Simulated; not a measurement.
Single-point calculation, with input and output: SiH3F

The run: single-point calculation of SiH3F. Method and program: RKS wB97M-V/def2-TZVPPD.

The input adds 3 ghost centres (basis functions without nuclei or electrons, not drawn) at the places of a partner molecule, so the energy is that in the basis of the pair. The geometry: rigid move from PBE0-D4/def2-TZVP.

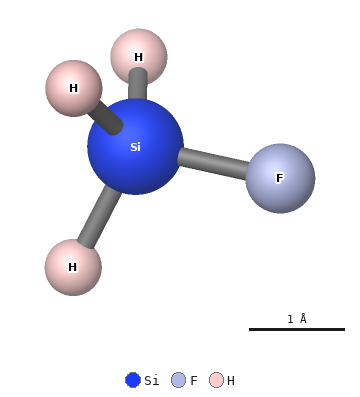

**Figure 1.** The input geometry (ball-and-stick view, seen at a tilt).

The input:
```yaml
crystal:
  periodic: [false, false, false]
  atoms:
    - {symbol: Si, position_ang: [0.138246, -0.162479, 2.072341]}
    - {symbol: F, position_ang: [0.013443, -0.022013, 0.471857]}
    - {symbol: H, position_ang: [0.243579, 1.202212, 2.634702]}
    - {symbol: H, position_ang: [1.353823, -0.956304, 2.358763]}
    - {symbol: H, position_ang: [-1.078661, -0.850466, 2.557652]}
basis:
  gaussian:
    orbitals: "def2-TZVPPD.json"
    ghost_atoms:
      - {symbol: C, position_ang: [-0.194521, 0.228897, -2.924911]}
      - {symbol: N, position_ang: [-0.259689, 0.309263, -4.066223]}
      - {symbol: H, position_ang: [-0.133491, 0.153600, -1.857135]}
hamiltonian: {xc: {name: wB97M-V}}
```

Launched with:
```bash
dft run in.yaml --threads 4 --pin off --events-out ev --progress --plain --max-ram 9574MiB
```

Output:
```
Functional definition: wB97M-V
  name "wB97M-V"
  cite "Mardirossian & Head-Gordon, J. Chem. Phys. 144, 214110 (2016) doi:10.1063/1.4952647"
  cite "Becke, J. Chem. Phys. 107, 8554 (1997) doi:10.1063/1.475007"
  cite "Vydrov & Van Voorhis, J. Chem. Phys. 133, 244103 (2010) doi:10.1063/1.3521275"
  # Of w^i u^j: cxij and so on, Table III.
  parameter omega = 0.3/bohr
  parameter cx = 0.15
  parameter cx01 = 1.007
  parameter cx10 = 0.259
  parameter css00 = 0.443
  parameter css04 = -1.437
  parameter css10 = -4.535
  parameter css20 = -3.390
  parameter css43 = 4.278
  parameter cos00 = 1.000
  parameter cos10 = 1.358
  parameter cos20 = 2.924
  parameter cos21 = -8.812
  parameter cos60 = -1.390
  parameter cos61 = 9.142
  parameter b = 6.0
  parameter c = 0.01
  gx(w, u) = 1 - cx + cx01*u + cx10*w
  gss(w, u) = css00 + css04*u^4 + css10*w + css20*w^2 + css43*w^4*u^3
  gos(w, u) = cos00 + cos10*w + (cos20 + cos21*u)*w^2 + (cos60 + cos61*u)*w^6
  exchange = spin_sum(e_x_unif_sr(omega)*gx(b97_w, b97_u_x)) + cx*exact_x_sr(omega) + exact_x_lr(omega)
  correlation = spin_sum(e_c_pw_mod_same_spin*gss(b97_w, b97_u_same))
      + integral(e_c_pw_mod_opposite_spin*gos(b97_w_opposite, b97_u_opposite)) + vv10(b, c)
1069 factors; their error is unknown
308 factors; integrals over basis functions are off by at most 7.4e-5 eV
mean field evaluation 1: about -10643.4008 eV, gradient 3.0e1 eV
mean field evaluation 2: about -10643.0728 eV, gradient 3.7e1 eV
mean field evaluation 4: about -10644.7434 eV, gradient 9.0e-1 eV
mean field evaluation 8: about -10644.7601 eV, gradient 2.4e-1 eV
mean field -10644.76014301 eV, -391.1877199782 hartree, gradient 3.3e-5 eV, S^2 0.000000; 0 other end points of the search recorded, 0 dependent functions left out
reference -10644.76019368 eV, -391.1877218400 hartree; 13, 13 occupied and 217, 217 virtual orbitals, 1069 factors
Total energy: -10644.76019368 eV, -391.1877218400 hartree
```

Results in brief:

- outcome: converged
- total energy: −10644.7602 eV
- SCF solution under orbital rotations: stable
- hardware: 4 threads of Arm Neoverse V1, 23 GiB of memory available, shared host
- wall time: 4.5 s (CPU time 17 s)
- peak memory: 0.49 GiB
